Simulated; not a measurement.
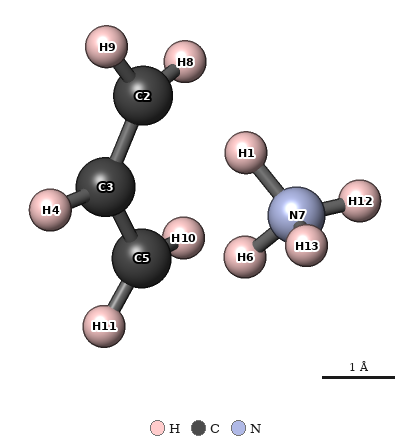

The structure as given in the input (ball-and-stick view, seen at a tilt; atoms are numbered from 1 in the order of the input). Bond lengths as drawn: C–C 1.39 Å, C–H 1.08 to 1.09 Å and H–N 1.01 to 1.12 Å.

# Single-point calculation, with input and output: C3H9N

The run: single-point calculation of C3H9N. Method and program: RKS wB97M-V/def2-TZVPP.

The geometry is a transition state. The reaction was set up to form C5–H6 and H1–N7 and to break H1–C2 and H6–N7 (atoms counted from 1 in the order of the input); sticks are drawn by distance alone. The geometry comes from this level: PBE0-D4/def2-TZVP.

## Input
```yaml
crystal:
  periodic: [false, false, false]
  atoms:
    - {symbol: H, position_ang: [1.107097, -0.180287, -0.376858]}
    - {symbol: C, position_ang: [0.409006, -1.070986, 0.958462]}
    - {symbol: C, position_ang: [-0.834461, -0.715229, 0.447405]}
    - {symbol: H, position_ang: [-1.380615, -1.510180, -0.064980]}
    - {symbol: C, position_ang: [-1.351283, 0.566715, 0.293952]}
    - {symbol: H, position_ang: [-0.021106, 0.869354, -0.802810]}
    - {symbol: N, position_ang: [1.045517, 0.680837, -1.092964]}
    - {symbol: H, position_ang: [0.897165, -0.412331, 1.677256]}
    - {symbol: H, position_ang: [0.674513, -2.118883, 1.034442]}
    - {symbol: H, position_ang: [-1.009257, 1.361358, 0.957536]}
    - {symbol: H, position_ang: [-2.349742, 0.694808, -0.107337]}
    - {symbol: H, position_ang: [1.669932, 1.441844, -0.868039]}
    - {symbol: H, position_ang: [1.143235, 0.392880, -2.055963]}
basis:
  gaussian: {orbitals: def2-TZVPP}
hamiltonian: {xc: {name: wB97M-V}}
```

Launched with:
```bash
dft run in.yaml --threads 4 --pin off --events-out ev --progress --plain --max-ram 9574MiB
```

## Log
```
Functional definition: wB97M-V
  name "wB97M-V"
  cite "Mardirossian & Head-Gordon, J. Chem. Phys. 144, 214110 (2016) doi:10.1063/1.4952647"
  cite "Becke, J. Chem. Phys. 107, 8554 (1997) doi:10.1063/1.475007"
  cite "Vydrov & Van Voorhis, J. Chem. Phys. 133, 244103 (2010) doi:10.1063/1.3521275"
  # Of w^i u^j: cxij and so on, Table III.
  parameter omega = 0.3/bohr
  parameter cx = 0.15
  parameter cx01 = 1.007
  parameter cx10 = 0.259
  parameter css00 = 0.443
  parameter css04 = -1.437
  parameter css10 = -4.535
  parameter css20 = -3.390
  parameter css43 = 4.278
  parameter cos00 = 1.000
  parameter cos10 = 1.358
  parameter cos20 = 2.924
  parameter cos21 = -8.812
  parameter cos60 = -1.390
  parameter cos61 = 9.142
  parameter b = 6.0
  parameter c = 0.01
  gx(w, u) = 1 - cx + cx01*u + cx10*w
  gss(w, u) = css00 + css04*u^4 + css10*w + css20*w^2 + css43*w^4*u^3
  gos(w, u) = cos00 + cos10*w + (cos20 + cos21*u)*w^2 + (cos60 + cos61*u)*w^6
  exchange = spin_sum(e_x_unif_sr(omega)*gx(b97_w, b97_u_x)) + cx*exact_x_sr(omega) + exact_x_lr(omega)
  correlation = spin_sum(e_c_pw_mod_same_spin*gss(b97_w, b97_u_same))
      + integral(e_c_pw_mod_opposite_spin*gos(b97_w_opposite, b97_u_opposite)) + vv10(b, c)
1226 factors; their error is unknown
336 factors; integrals over basis functions are off by at most 8.8e-6 eV
mean field evaluation 1: about -4737.1488 eV, gradient 5.7e1 eV
mean field evaluation 2: about -4740.1950 eV, gradient 4.3e1 eV
mean field evaluation 4: about -4744.2937 eV, gradient 1.3e0 eV
mean field evaluation 8: about -4744.2936 eV, gradient 5.4e-1 eV
mean field evaluation 16: about -4744.2940 eV, gradient 1.9e-5 eV
mean field -4744.29395196 eV, -174.3495869367 hartree, gradient 1.8e-5 eV, S^2 0.000000; 0 other end points of the search recorded, 0 dependent functions left out
reference -4744.29400043 eV, -174.3495887179 hartree; 17, 17 occupied and 233, 233 virtual orbitals, 1226 factors
Total energy: -4744.29400043 eV, -174.3495887179 hartree
```

## Summary

```tsv
quantity	value
outcome	converged
total energy	−4744.2940 eV
SCF solution under orbital rotations	stable
hardware	4 threads of Arm Neoverse V1, 23 GiB of memory available, shared host
wall time	7 s (CPU time 26 s)
peak memory	0.57 GiB
```
